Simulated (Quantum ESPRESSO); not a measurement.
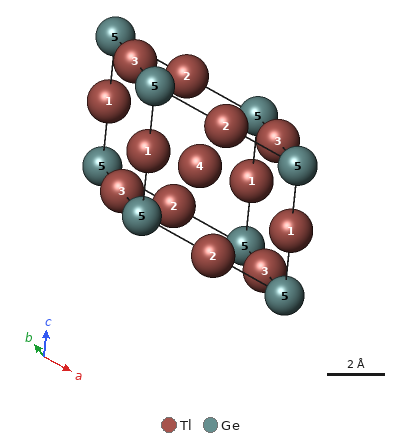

The structure as given in the input (spheres-only view of the cell of the calculation, seen slightly off an axis; atoms are numbered from 1 in the order of the input). An atom can appear more than once, as a periodic image.

**Tl4Ge: relaxation of cell and atoms (part 1 of 4)**

The run: relaxation of cell and atoms of Tl4Ge (Im-3m, 5 atoms in the cell). Method and program: Kohn-Sham DFT of a periodic cell, Q2D, GBRV 1.5 PBEsol, no spin polarisation (Quantum ESPRESSO 7.5).

The structure was made by swapping elements on the sites of another compound; it need not be a known phase.

## Input file
```
&CONTROL
  calculation = 'vc-relax'
  prefix = 'pwscf'
  outdir = './tmp'
  pseudo_dir = './pseudo'
  tprnfor = .true.
  tstress = .true.
  disk_io = 'low'
  nstep = 40
  forc_conv_thr = 0.0004
  etot_conv_thr = 1d-05
/
&SYSTEM
  ibrav = 0
  nat = 5
  ntyp = 2
  ecutwfc = 45
  ecutrho = 360
  nbnd = 44
  input_dft = 'q2d'
  occupations = 'smearing'
  smearing = 'mv'
  degauss = 0.00367493
/
&ELECTRONS
  conv_thr = 1d-09
  electron_maxstep = 120
  mixing_beta = 0.5
/
&IONS
  ion_dynamics = 'bfgs'
/
&CELL
  cell_dynamics = 'bfgs'
  press = 0
  press_conv_thr = 0.3
/
ATOMIC_SPECIES
Tl   204.3800 tl_pbesol_v1.2.uspp.F.UPF
Ge    72.6300 ge_pbesol_v1.4.uspp.F.UPF
CELL_PARAMETERS angstrom
  -3.3445713600    3.3445713600    3.3445713600
   3.3445713600   -3.3445713600    3.3445713600
   3.3445713600    3.3445713600   -3.3445713600
ATOMIC_POSITIONS crystal
Tl     0.0000000000    0.0000000000    0.5000000000
Tl     0.5000000000    0.0000000000    0.0000000000
Tl     0.0000000000    0.5000000000    0.0000000000
Tl     0.5000000000    0.5000000000    0.5000000000
Ge     0.0000000000    0.0000000000    0.0000000000
K_POINTS automatic
3 3 3 0 0 0
```

Run on 1 thread of Intel Xeon (Sapphire Rapids), 16 GiB of memory available, shared host.

Launch command:
```bash
OMP_NUM_THREADS=1 pw.x -in pw.in > pw.out
```

## Output
```
This program is part of the open-source Quantum ESPRESSO suite
     for quantum simulation of materials; please cite
         "P. Giannozzi et al., J. Phys.:Condens. Matter 21 395502 (2009);
         "P. Giannozzi et al., J. Phys.:Condens. Matter 29 465901 (2017);
         "P. Giannozzi et al., J. Chem. Phys. 152 154105 (2020);
          URL
     in publications or presentations arising from this work. More details at

     IMPORTANT: XC functional enforced from input :
     Exchange-correlation= Q2D
                           (   1   4  19  12   0   0   0)
     Any further DFT definition will be discarded
     Please, verify this is what you really want

     Message from routine setup:
     using ibrav=0 with symmetry is DISCOURAGED, use correct ibrav instead

     G-vector sticks info
     --------------------
     sticks:   dense  smooth     PW     G-vecs:    dense   smooth      PW
     Sum        3239    1621    459               116387    41235    6099

     Using Slab Decomposition

     bravais-lattice index     =            0
     lattice parameter (alat)  =      10.9471  a.u.
     unit-cell volume          =    1009.8991 (a.u.)^3
     number of atoms/cell      =            5
     number of atomic types    =            2
     number of electrons       =        66.00
     number of Kohn-Sham states=           44
     kinetic-energy cutoff     =      45.0000  Ry
     charge density cutoff     =     360.0000  Ry
     scf convergence threshold =      1.0E-09
     mixing beta               =       0.5000
     number of iterations used =            8  plain     mixing
     energy convergence thresh.=      1.0E-05
     force convergence thresh. =      4.0E-04
     press convergence thresh. =      3.0E-01
     Exchange-correlation= Q2D
                           (   1   4  19  12   0   0   0)
     nstep                     =           40

     celldm(1)=  10.947122  celldm(2)=   0.000000  celldm(3)=   0.000000
     celldm(4)=   0.000000  celldm(5)=   0.000000  celldm(6)=   0.000000

     crystal axes: (cart. coord. in units of alat)
               a(1) = (  -0.577350   0.577350   0.577350 )
               a(2) = (   0.577350  -0.577350   0.577350 )
               a(3) = (   0.577350   0.577350  -0.577350 )

     reciprocal axes: (cart. coord. in units 2 pi/alat)
               b(1) = ( -0.000000  0.866025  0.866025 )
               b(2) = (  0.866025 -0.000000  0.866025 )
               b(3) = (  0.866025  0.866025  0.000000 )

     PseudoPot. # 1 for Tl read from file:
     tl_pbesol_v1.2.uspp.F.UPF
     Pseudo is Ultrasoft + core correction, Zval = 13.0
     Generated by new atomic code, or converted to UPF format
     Using radial grid of  899 points,  6 beta functions with:
                l(1) =   0
                l(2) =   0
                l(3) =   1
                l(4) =   1
                l(5) =   2
                l(6) =   2
     Q(r) pseudized with  6 coefficients,  rinner =    1.100   1.100   1.100
                                                       1.100   1.100

     PseudoPot. # 2 for Ge read from file:
     ge_pbesol_v1.4.uspp.F.UPF
     Pseudo is Ultrasoft + core correction, Zval = 14.0
     Generated by new atomic code, or converted to UPF format
     Using radial grid of  873 points,  6 beta functions with:
                l(1) =   0
                l(2) =   0
                l(3) =   1
                l(4) =   1
                l(5) =   2
                l(6) =   2
     Q(r) pseudized with  8 coefficients,  rinner =    1.400   1.400   1.400
                                                       1.400   1.400

     atomic species   valence    mass     pseudopotential
     Tl               13.00   204.38000     Tl( 1.00)
     Ge               14.00    72.63000     Ge( 1.00)

     48 Sym. Ops., with inversion, found

   Cartesian axes

     site n.     atom                  positions (alat units)
         1        Tl     tau(   1) = (   0.2886751   0.2886751  -0.2886751  )
         2        Tl     tau(   2) = (  -0.2886751   0.2886751   0.2886751  )
         3        Tl     tau(   3) = (   0.2886751  -0.2886751   0.2886751  )
         4        Tl     tau(   4) = (   0.2886751   0.2886751   0.2886751  )
         5        Ge     tau(   5) = (   0.0000000   0.0000000   0.0000000  )

     number of k points=     4  Marzari-Vanderbilt smearing, width (Ry)=  0.0037
                       cart. coord. in units 2pi/alat
        k(    1) = (   0.0000000   0.0000000   0.0000000), wk =   0.0740741
        k(    2) = (   0.2886751   0.2886751   0.0000000), wk =   0.8888889
        k(    3) = (   0.5773503   0.2886751   0.2886751), wk =   0.5925926
        k(    4) = (  -0.0000000  -0.0000000   0.5773503), wk =   0.4444444

     Dense  grid:   116387 G-vectors     FFT dimensions: (  72,  72,  72)

     Smooth grid:    41235 G-vectors     FFT dimensions: (  48,  48,  48)

     Check: negative core charge=   -0.000002

     Initial potential from superposition of free atoms

     starting charge      65.9816, renormalised to      66.0000

     negative rho (up, down):  1.964E-01 0.000E+00
     Starting wfcs are   45 randomized atomic wfcs

     Self-consistent Calculation

     iteration #  1     ecut=    45.00 Ry     beta= 0.50
     Davidson diagonalization with overlap
     ethr =  1.00E-02,  avg # of iterations =  4.0

     Threshold (ethr) on eigenvalues was too large:
     Diagonalizing with lowered threshold

     Davidson diagonalization with overlap
     ethr =  1.30E-04,  avg # of iterations =  8.0

     negative rho (up, down):  1.978E-01 0.000E+00

     total energy              =    -790.34624117 Ry
     estimated scf accuracy    <       0.10478085 Ry

     iteration #  2     ecut=    45.00 Ry     beta= 0.50
     Davidson diagonalization with overlap
     ethr =  1.59E-04,  avg # of iterations =  4.0

     negative rho (up, down):  1.989E-01 0.000E+00

     total energy              =    -790.37188022 Ry
     estimated scf accuracy    <       0.03028112 Ry

     iteration #  3     ecut=    45.00 Ry     beta= 0.50
     Davidson diagonalization with overlap
     ethr =  4.59E-05,  avg # of iterations =  2.0

     negative rho (up, down):  2.002E-01 0.000E+00

     total energy              =    -790.37996169 Ry
     estimated scf accuracy    <       0.00100839 Ry

     iteration #  4     ecut=    45.00 Ry     beta= 0.50
     Davidson diagonalization with overlap
     ethr =  1.53E-06,  avg # of iterations =  7.2

     negative rho (up, down):  2.009E-01 0.000E+00

     total energy              =    -790.38024808 Ry
     estimated scf accuracy    <       0.00014000 Ry

     iteration #  5     ecut=    45.00 Ry     beta= 0.50
     Davidson diagonalization with overlap
     ethr =  2.12E-07,  avg # of iterations =  3.0

     negative rho (up, down):  2.010E-01 0.000E+00

     total energy              =    -790.38029405 Ry
     estimated scf accuracy    <       0.00000794 Ry

     iteration #  6     ecut=    45.00 Ry     beta= 0.50
     Davidson diagonalization with overlap
     ethr =  1.20E-08,  avg # of iterations =  5.0

     negative rho (up, down):  2.010E-01 0.000E+00

     total energy              =    -790.38029969 Ry
     estimated scf accuracy    <       0.00000073 Ry

     iteration #  7     ecut=    45.00 Ry     beta= 0.50
     Davidson diagonalization with overlap
     ethr =  1.10E-09,  avg # of iterations =  4.2

     negative rho (up, down):  2.010E-01 0.000E+00

     total energy              =    -790.38030002 Ry
     estimated scf accuracy    <       0.00000017 Ry

     iteration #  8     ecut=    45.00 Ry     beta= 0.50
     Davidson diagonalization with overlap
     ethr =  2.56E-10,  avg # of iterations =  3.8

     negative rho (up, down):  2.010E-01 0.000E+00

     total energy              =    -790.38030004 Ry
     estimated scf accuracy    <       0.00000032 Ry

     iteration #  9     ecut=    45.00 Ry     beta= 0.50
     Davidson diagonalization with overlap
     ethr =  2.56E-10,  avg # of iterations =  2.2

     negative rho (up, down):  2.010E-01 0.000E+00

     total energy              =    -790.38030009 Ry
     estimated scf accuracy    <          4.4E-09 Ry

     iteration # 10     ecut=    45.00 Ry     beta= 0.50
     Davidson diagonalization with overlap
     ethr =  6.64E-12,  avg # of iterations =  4.0

     negative rho (up, down):  2.010E-01 0.000E+00

     total energy              =    -790.38030009 Ry
     estimated scf accuracy    <          1.2E-09 Ry

     iteration # 11     ecut=    45.00 Ry     beta= 0.50
     Davidson diagonalization with overlap
     ethr =  1.76E-12,  avg # of iterations =  2.2

     negative rho (up, down):  2.010E-01 0.000E+00

     End of self-consistent calculation

          k = 0.0000 0.0000 0.0000 (  5233 PWs)   bands (ev):

   -15.6254 -15.6254 -15.6254 -15.6109 -15.6109  -3.4636  -2.8679  -2.8679
    -2.6591  -2.6591  -2.6204  -2.6204  -2.6204  -2.3643  -2.3643  -2.3643
    -2.3070  -2.3070  -2.3070  -2.1448  -2.1448  -2.1448  -1.9050  -1.9050
    -1.9050  -1.2335   4.6258   4.6884   4.6884   4.6884   5.6974   5.6974
     5.6974   8.4948   8.4948   8.4948  12.8312  12.8312  13.4654  13.4654
    13.4654  16.2340  18.1731  18.1739

          k = 0.2887 0.2887 0.0000 (  5147 PWs)   bands (ev):

   -15.6253 -15.6243 -15.6233 -15.6107 -15.6107  -3.1521  -2.7918  -2.6819
    -2.6678  -2.5708  -2.5360  -2.5045  -2.4933  -2.4750  -2.4035  -2.3951
    -2.3687  -2.2870  -2.2817  -2.2698  -2.1968  -2.1910  -2.1893  -2.0483
    -2.0426  -0.7678   1.8560   3.4646   4.0398   4.2516   5.9166   8.5541
     8.5893   8.9232   9.7929  10.8631  11.2102  11.4159  13.5870  14.3293
    14.3461  15.0732  15.4594  15.7337

          k = 0.5774 0.2887 0.2887 (  5138 PWs)   bands (ev):

   -15.6247 -15.6233 -15.6233 -15.6106 -15.6106  -2.9104  -2.6377  -2.6377
    -2.6250  -2.5863  -2.5863  -2.4531  -2.4043  -2.4043  -2.4029  -2.3780
    -2.3780  -2.3608  -2.3608  -2.3458  -2.3028  -2.2232  -2.2232  -2.1633
    -2.1633  -0.3091   1.6948   1.6948   3.6717   4.4926   8.0227   8.7921
     8.7921   9.4154   9.4154  11.9662  12.1694  12.1694  13.4185  13.4185
    13.7472  13.8047  14.5777  14.5777

          k =-0.0000-0.0000 0.5774 (  5170 PWs)   bands (ev):

   -15.6232 -15.6232 -15.6232 -15.6106 -15.6106  -2.9192  -2.8290  -2.7413
    -2.7413  -2.6447  -2.6447  -2.5353  -2.5138  -2.4216  -2.3866  -2.3866
    -2.3228  -2.3228  -2.2957  -2.2957  -2.2179  -2.1614  -2.1256  -2.0759
    -1.8950  -0.4374   2.1546   2.3322   2.3322   6.0039   6.6442   7.6630
     8.6450   8.6450   9.4620  12.2846  12.3479  12.3479  13.8258  14.5173
    14.5173  15.3468  16.0218  16.0218

     the Fermi energy is     8.7947 ev

!    total energy              =    -790.38030009 Ry
     estimated scf accuracy    <          2.1E-10 Ry
     smearing contrib. (-TS)   =      -0.00072524 Ry
     internal energy E=F+TS    =    -790.37957485 Ry

     The total energy is F=E-TS. E is the sum of the following terms:
     one-electron contribution =    -271.96789647 Ry
     hartree contribution      =     190.89552274 Ry
     xc contribution           =    -303.22632328 Ry
     ewald contribution        =    -406.08087784 Ry

     convergence has been achieved in  11 iterations

     negative rho (up, down):  2.010E-01 0.000E+00

     Forces acting on atoms (cartesian axes, Ry/au):

     atom    1 type  1   force =     0.00000000    0.00000000   -0.00000000
     atom    2 type  1   force =     0.00000000   -0.00000000   -0.00000000
     atom    3 type  1   force =    -0.00000000   -0.00000000   -0.00000000
     atom    4 type  1   force =     0.00000000    0.00000000   -0.00000000
     atom    5 type  2   force =     0.00000000    0.00000000   -0.00000000

     Total force =     0.000000     Total SCF correction =     0.000000

     Computing stress (Cartesian axis) and pressure

     negative rho (up, down):  2.010E-01 0.000E+00
          total   stress  (Ry/bohr**3)                   (kbar)     P=       10.06
   0.00006837   0.00000000   0.00000000           10.06        0.00        0.00
   0.00000000   0.00006837   0.00000000            0.00       10.06        0.00
   0.00000000   0.00000000   0.00006837            0.00        0.00       10.06

     BFGS Geometry Optimization
     Energy error            =      3.5E-04 Ry
     Gradient error          =      4.3E-31 Ry/Bohr
     Cell gradient error     =      1.0E+01 kbar

     number of scf cycles    =   1
     number of bfgs steps    =   0

     enthalpy           new  =    -790.3803000942 Ry

     new trust radius        =       0.0108635262 bohr
     new conv_thr            =       0.0000000010 Ry

     new unit-cell volume =   1015.08644 a.u.^3 (   150.42029 Ang^3 )
     density =      9.82666 g/cm^3

CELL_PARAMETERS (angstrom)
  -3.350288019   3.350288019   3.350288019
   3.350288019  -3.350288019   3.350288019
   3.350288019   3.350288019  -3.350288019

ATOMIC_POSITIONS (crystal)
Tl               0.0000000000        0.0000000000        0.5000000000
Tl               0.5000000000       -0.0000000000        0.0000000000
Tl              -0.0000000000        0.5000000000       -0.0000000000
Tl               0.5000000000        0.5000000000        0.5000000000
Ge               0.0000000000        0.0000000000        0.0000000000

     NEW-OLD atomic charge density approx. for the potential
     New effective cutoffs (rho, wfc):  358.51   44.81

     Check: negative core charge=   -0.000002

     negative rho (up, down):  2.012E-01 0.000E+00

     Self-consistent Calculation

     iteration #  1     ecut=    45.00 Ry     beta= 0.50
     Davidson diagonalization with overlap
     ethr =  1.00E-06,  avg # of iterations =  3.0

     Threshold (ethr) on eigenvalues was too large:
     Diagonalizing with lowered threshold

     Davidson diagonalization with overlap
     ethr =  1.06E-09,  avg # of iterations =  5.5

     negative rho (up, down):  2.012E-01 0.000E+00

     total energy              =    -790.38061072 Ry
     estimated scf accuracy    <       0.00000094 Ry

     iteration #  2     ecut=    45.00 Ry     beta= 0.50
     Davidson diagonalization with overlap
     ethr =  1.43E-09,  avg # of iterations =  2.0

     negative rho (up, down):  2.012E-01 0.000E+00

     total energy              =    -790.38060964 Ry
     estimated scf accuracy    <       0.00000021 Ry

     iteration #  3     ecut=    45.00 Ry     beta= 0.50
     Davidson diagonalization with overlap
     ethr =  3.20E-10,  avg # of iterations =  2.0

     negative rho (up, down):  2.012E-01 0.000E+00

     total energy              =    -790.38060936 Ry
     estimated scf accuracy    <       0.00000001 Ry

     iteration #  4     ecut=    45.00 Ry     beta= 0.50
     Davidson diagonalization with overlap
     ethr =  2.13E-11,  avg # of iterations =  4.2

     negative rho (up, down):  2.012E-01 0.000E+00
```

Time and hardware: the Q2D cell relaxation behind this (5 atoms in its input) needed 3.9 min (wall time) on one thread of Intel Xeon Platinum 8488C (Sapphire Rapids). The machine was shared, so the time is rough.
